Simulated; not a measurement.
# Ga_Li in LiF (Fm-3m), charge +1, part 2 of 2

How does the lattice of LiF (Fm-3m) respond to Ga_Li at charge +1, and which states lie at the filling edge? The model is a cell of 54 host atoms with 1 Li taken out and 1 Ga put in.

Plane-wave PAW DFT, PBEsol; relaxation and single points of a defect supercell at fixed charge in a uniform background.

So far: Set-up; Relaxation, PBEsol.

### Step 3. Single point

Level of this step: plane-wave PAW DFT, PBEsol; single point of a charged defect supercell on the structure relaxed with PBEsol; PAW set soft_1.

The relaxed structure is kept and the sampling changed to a 2×2×2 shifted mesh. This run also reports how far each state near the gap is spread, and the spin density at the nuclei.

The sampling is now a 2×2×2 shifted mesh.

qp1_M1.point/input.yaml reads:

```yaml
crystal:
  checkpoint: "../qp1_M1.relax.run"
  host: checkpoint
total_charge: 1
basis:
  ecutwfc: 420
  xc_grid: 2
hamiltonian:
  xc: pbesol
  pseudopotentials: { kind: paw, paw: { folder: soft_1 }, xc_functional: pbe }
kpoints:
  mp_grid: { grid: [2, 2, 2], shift: [0.5, 0.5, 0.5] }
magnetization:
  spin_polarized: true
  initial_magnetization: 1
  spin_locking: { lock_magnetization: hard }
scf:
  occupations: { method: fermi_dirac, width: 0.01 }
  max_iter: 60
output:
  forces: true
  eigenvalues: true
  charged_corrections:
    epsilon: 2.09
    static_epsilon: 9.46
    defect_position: [0.666667, 0.666667, 0.333333]
  eigenstates: { localisation: true }
  populations: true
  efg: {}
checkpoint:
  read: "../qp1_M1.relax.run"
  write: "../qp1_M1.point.run"
  compress: false
  write_wavefunctions: false
  write_every: 100000
```

On the command line:

```bash
$ dft run input.yaml --threads 4 --pin off --max-ram 7536MiB --backend cpu --events-out ev --progress --plain --runs-dir out
```

Numbers of over 12 decimals in the logs are rounded to 6 here.

Output:

```text
[...]
crystal.checkpoint: the structure is that of <dir>, a `relax` run, at its step 5: its result, under pbesol at a charge of 1 e; 54 atoms read, 0 with a starting moment; crystal.structure_sha256 for this input is
[...]
Crystal: 54 atoms, lattice volume = 434.138 Å³
Basis set: ecut = 420 eV, 8441 PW (Γ), exchange–correlation on 120×120×120 points (8 copies of the dense FFT grid, shifted against one another)
Bands: 194, of which v1, the nominal top of the filled ones, is band 140 counted from 1 (139 counted from 0)
Symmetry: 1 space group operations
[...]
k-points: 4 of 8 (time reversal used)
[...]
Starting moments: Σ|m| = 1 μB on 54 of 54 sites; this step starts from the density that it was given
[...]
SCF iter   7: F=-30718.161187 eV  HF=-30718.161187 eV  |F-HF|=1.75e-9  |Δ(HF+E_count)|=   1.35e-8  Δρ=5.86e-7 (↑5.86e-7 ↓5.83e-7)  dr2=3.66e-9  dr2_m=2.62e-11  M=1.000 μB ∫|m|=1.158 μB  ethr=1.13e-11  ⟨swp⟩=3.0  Hψ=2740  notcnv=0
SCF 1 converged in 7 iterations: F = -30718.161187 eV  dr2 = 3.66e-9
[...]
SCF converged after 7 iterations
Stability checked in part: among states of this total moment the steps that led to this state did not find it unstable. No probe was made; neither looks for a lower state of another moment (fixed_total_moment; see scf.lower_state_search)
Magnetization: 1.0000 μB (140.0000 up, 139.0000 down)
Absolute magnetization: 1.0342 μB (∫|ρ↑−ρ↓|, with the PAW one-centre terms)
[...]
Per-site moments (μB) at R_I (Å): [(0.0015872, 0.808573), (0.00073323, 0.799299), (4.551455648070265e-5, 0.826734), [... 51 left out ...]
Free energy (F): -30718.161187 eV
[...]
Internal energy: -30718.161187 eV  (E = F + TS)
E sigma→0 (E₀):  -30718.161187 eV
Fermi energy:    6.544464 (↑ 8.452890, ↓ 4.084133) eV
[...]
--- Forces (eV/Å), atoms counted from 1 ---
  atom   1  Li     0.00519828     0.00395309    -0.00430394
  atom   2  F     -0.00174438    -0.00017011     0.00306122
  [... 18 atoms left out ...]
  atom  21  Li    -0.01218991     0.00841388    -0.00314730
  [... 6 atoms left out ...]
  atom  28  F      0.00788820     0.00551548    -0.05061710
  [... 3 atoms left out ...]
  atom  32  F      0.00615181    -0.05410893     0.00553183
  atom  33  Li     0.00337273     0.00806506     0.00887940
  atom  34  F      0.04679120    -0.00669277    -0.00460109
  [... 2 atoms left out ...]
  atom  37  Li    -0.00235264     0.01278909    -0.01088439
  [... 6 atoms left out ...]
  atom  44  F     -0.05125121     0.00856824     0.00716374
  [... 1 atom left out ...]
  atom  46  F     -0.00568405     0.04592861    -0.00481878
  [... 3 atoms left out ...]
  atom  50  F     -0.00731579    -0.00522781     0.04999055
  atom  51  Ga     0.00321565     0.00038642     0.00337094
  [... 3 atoms left out ...]
  max |Σ_I F_I| component: 2.94e-7 eV/Å
--- PAW observables at the nuclei: V_zz in 10²¹ V/m², potentials from the cell's mean, atoms counted from 1 ---
  [... 40 lines on atoms farther from the defect left out ...]
  atom  21  Li V_zz =    +0.063256   η = 0.3050   by run symmetry: allowed
            electrostatic potential = -167.144089 V   contact ρ = 93.005486 e/Å³   contact ρ_s (e/Å³): all electrons +0.005798, valence +0.005722
  [... 12 lines on atoms farther from the defect left out ...]
  atom  28  F  V_zz =    +4.109524   η = 0.0018   by run symmetry: allowed
[...]
atom  32  F  V_zz =    +4.126068   η = 0.0030   by run symmetry: allowed
[...]
atom  33  Li V_zz =    +0.062415   η = 0.2677   by run symmetry: allowed
[...]
atom  34  F  V_zz =    +4.101229   η = 0.0008   by run symmetry: allowed
[...]
atom  37  Li V_zz =    +0.063332   η = 0.3051   by run symmetry: allowed
[...]
atom  44  F  V_zz =    +4.121741   η = 0.0016   by run symmetry: allowed
[...]
atom  46  F  V_zz =    +4.099789   η = 0.0015   by run symmetry: allowed
[...]
atom  50  F  V_zz =    +4.112821   η = 0.0015   by run symmetry: allowed
[...]
atom  51  Ga V_zz =    -0.035516   η = 0.2406   by run symmetry: allowed
[...]
--- Charged-cell corrections in eV (Makov–Payne, q = +1.000 e, ε = 2.090 of the electrons, 9.460 with the ions) ---
[...]
E_corr1          = +1.314032  (monopole, q²α_M/2εL)
  F Makov-Payne    = n/a  (the rows are of the electrons' constant alone; dft place-levels tells what screens the charge)
[...]
--- Band table (eV; the first three rows and the last of 8) ---
[...]
[... further k-points left out ...]
--- Löwdin populations: 54 sites ---
  site symbol       q [e]    m [muB]
     0     Li      2.2162     0.0017
     1      F      7.7170     0.0010
  [... 18 atoms left out ...]
    20     Li      2.2132     0.0057
  [... 6 atoms left out ...]
    27      F      7.5889     0.0565
  [... 3 atoms left out ...]
    31      F      7.5887     0.0564
    32     Li      2.2133     0.0057
    33      F      7.5891     0.0565
  [... 2 atoms left out ...]
    36     Li      2.2132     0.0057
  [... 6 atoms left out ...]
    43      F      7.5887     0.0564
  [... 1 atom left out ...]
    45      F      7.5891     0.0566
  [... 3 atoms left out ...]
    49      F      7.5889     0.0565
    50     Ga     12.3257     0.5517
  [... 3 atoms left out ...]
  spilling = 0.005449 (of n_electrons = 279.000000)
```

Elapsed: 59 s, on 4 threads of Arm Neoverse V1, shared host; peak memory 2 GiB.

The column dr2 measures how far the density is from self-consistency, as an energy; F and HF (Harris–Foulkes) agree once it is small.

Under PBEsol at a 2×2×2 shifted mesh the largest force component on this structure is 0.05 eV/Å.

States next to the filling edge at the first k-point, on the run's own zero (eigenstates.tsv). The participation number counts the atoms that a state is spread over, of 54; bands count from 0.

```tsv
spin	band	energy (eV)	occupation	participation	largest share on	share
down	133	1.248	1.00	15.4	F54	0.12
down	134	1.248	1.00	15.3	F16	0.13
down	135	1.290	1.00	17.6	F12	0.09
down	136	1.290	1.00	17.5	F2	0.10
down	137	1.372	1.00	22.8	F52	0.06
down	138	1.372	1.00	22.9	F52	0.06
down	139	6.785	0.00	5.0	Ga51	0.40
down	140	10.855	0.00	24.6	Ga51	0.14
down	141	11.153	0.00	13.1	Ga51	0.21
down	142	11.155	0.00	13.1	Ga51	0.21
down	143	11.345	0.00	46.2	Ga51	0.07
up	134	1.241	1.00	20.0	F16	0.07
up	135	1.287	1.00	17.1	F12	0.09
up	136	1.287	1.00	17.0	F2	0.10
up	137	1.367	1.00	22.0	F52	0.06
up	138	1.367	1.00	22.0	F52	0.06
up	139	6.226	1.00	5.0	Ga51	0.40
up	140	10.601	0.00	15.2	Ga51	0.20
up	141	10.812	0.00	10.5	Ga51	0.25
up	142	10.815	0.00	10.5	Ga51	0.25
up	143	11.266	0.00	49.8	Ga51	0.04
up	144	12.056	0.00	46.5	F52	0.04
```

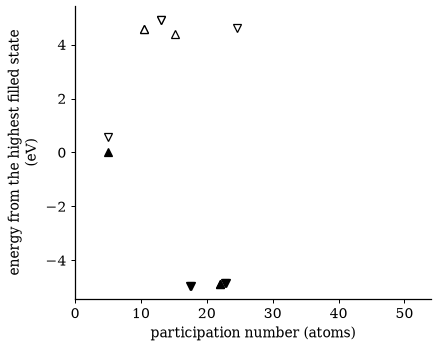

States next to the filling edge at the first k-point: energy against spread. Filled marks are occupied, open marks empty; triangles up and down are the spins.

Under PBEsol at the first k-point of a 2×2×2 shifted mesh, the highest filled state is spin up, spread over 5 of 54 atoms, and the lowest empty one, 0.56 eV above it, is spin down, spread over 5 of 54 atoms.

Valence electrons by atom (Löwdin), nearest atoms first, with the excess over far atoms of the same element, which can also hold differences between inequivalent host sites (the log counts sites from 0):

```tsv
atom	distance from the centre (Å)	electrons	excess
Ga51	0.00	12.326	-
F32	2.08	7.589	-0.128
F34	2.08	7.589	-0.128
F50	2.08	7.589	-0.128
F28	2.08	7.589	-0.128
F44	2.08	7.589	-0.128
F46	2.09	7.589	-0.128
Li21	2.93	2.213	-0.003
```

The largest moments in the atoms' spheres: Ga51 0.24, F46 0.06, F34 0.06, F50 0.06, F28 0.06, F44 0.06 μB.

Contact couplings A = (2/3) μ0 ge μB gN μN ρs / (2S h), for each element's most abundant magnetic isotope:

```tsv
atom	isotope	distance from the centre (Å)	contact spin density (e/Å³)	A (MHz)
Ga51	69Ga	0.00	60.5	9648.9
F46	19F	2.09	1.23	768.4
F28	19F	2.08	1.23	767.2
F34	19F	2.08	1.23	767.1
F50	19F	2.08	1.23	766.6
F44	19F	2.08	1.23	765.9
F32	19F	2.08	1.23	765.0
F30	19F	3.46	0.0244	15.2
F8	19F	3.46	0.0244	15.2
F40	19F	3.46	0.0243	15.2
```

From the caveats of place-levels on the PBEsol run of this state at a 2×2×2 shifted mesh, each cut to its opening words:

- charge +1 (1 μB): its alignment with the host at atomic sites is doubtful: the cell is too small to show whether the defect's potential has decayed: take a larger one

### Step 4. Results

```yaml
charge: +1
total_moment: 1.00 μB, locked in the input
energy_gained_in_the_first_finished_relaxation_of_this_state_as_set_up: 1.11 eV, from the randomly displaced start
largest_displacement_from_the_ideal_sites: 0.10 Å
neighbours_of_ga51: F 2.08, F 2.08, F 2.08, F 2.08, F 2.08, F 2.08 Å
move_of_ga51_off_its_site: 0.00 Å
highest_filled_state_at_the_first_k_point: spin up, spread over 5 of 54 atoms
lowest_empty_state_at_the_first_k_point: 0.56 eV above it, spin down, spread over 5 of 54 atoms
largest_moment_in_an_atom_s_sphere: 0.24 μB on Ga51
largest_contact_hyperfine_coupling: 9649 MHz (69Ga, Ga51)
```

At charge +1 the cell relaxes by 1.11 eV from its start (a figure that depends in part on that start) in its first finished relaxation; after the last one (PBEsol) atoms stand up to 0.10 Å from the ideal sites; at the first k-point the highest filled state is spread over 5 of 54 atoms and the lowest empty one lies 0.56 eV above it. place-levels (PBEsol) holds charge +1 at 1 μB, and puts (+2/+1) at 5.00 eV (no change of the lowest state) and (+1/0) at 4.39 eV (no change of the lowest state) above the valence top, with a gap of 9.06 eV. The energy fell by 1.108 eV from the randomly displaced start; against the sites as typed, Li15 ends farthest off, by 0.10 Å, once the mean shift is taken out. Against a neutral run at the same places, place-levels reads the difference in charge as narrow (1.11 Å where it is widest against the cell, wide from 1.20 Å); the carrier so read can be that of either run. What this leaves open: the images are only 8.5 Å apart; PBEsol makes the gap too small and tends to spread out bound carriers.

[Logs are printed without paths, hosts, clocks, repeated set-up lines and the standing remarks that a program may print on its own settings, such as how far it seeks lower states.]

[Hosts, paths, dates, database ids (printed as entryN), source tags and the programs' standing remarks are cut or masked in the printed files.]

[A defect's name tells the site on which it was built; relaxed atoms can leave that site.]

[For some hosts the program warned that the k-mesh of the response run may be too coarse for force constants and the static dielectric constant; such warnings are not shown here.]
